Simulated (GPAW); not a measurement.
# The Li K absorption edge of Li₃Au with and without a core hole

Li₃Au (space group Fm3̄m, No. 225), a = 6.302 Å. The nearest neighbours of the Li atom in question are four Au at 2.73 Å and ten Li at 2.73 to 3.15 Å. The Li K edge was computed with LDA in GPAW, from dipole transitions into the empty bands. The lines are broadened by a Gaussian of 0.9 eV full width that widens to 3.5 eV at 25 eV.

Both curves are for the same site and scaled to the same mean over the first 16 eV, so a change of the whole doesn't show. Each counts energy from its own Fermi level.

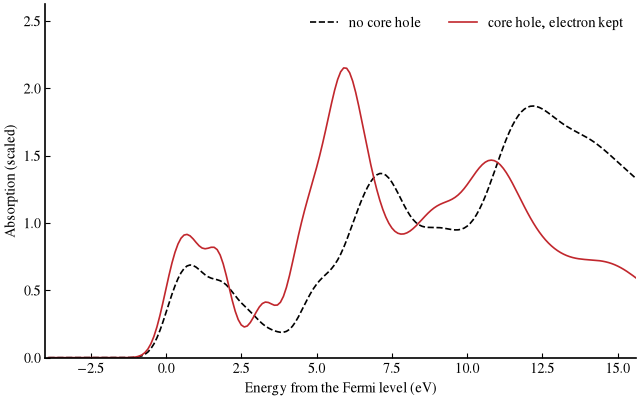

With the hole, the first 6 eV of the scaled curve hold 1.8 times the weight that they hold without it. Point by point the curves differ by up to 63 % of the greatest height. A core hole attracts the excited electron and pulls the empty states of its atom down. With holes 6.3 Å apart the shape may not be converged with the size of the cell. The crystal has two inequivalent Li sites; this is the curve of one of them, while a measurement adds them all.

Wall times of the underlying runs (GPAW, LDA, Li3Au, cutoff 500 eV), all on 4 MPI ranks of AMD EPYC 7R13 (Zen 3), shared host:

| run | atoms | k-mesh | spectrum's k-mesh | empty bands | core hole | wall time |
| --- | --- | --- | --- | --- | --- | --- |
| SCF | 4 | 7×7×7 | – | – | – | 6.7 s |
| core-level spectrum | 4 | 9×9×9 | 8×8×8 | 40 | – | 12 s |
| core-level spectrum | 16 | 4×4×4 | 5×5×5 | 151 | XCH | 84 s |
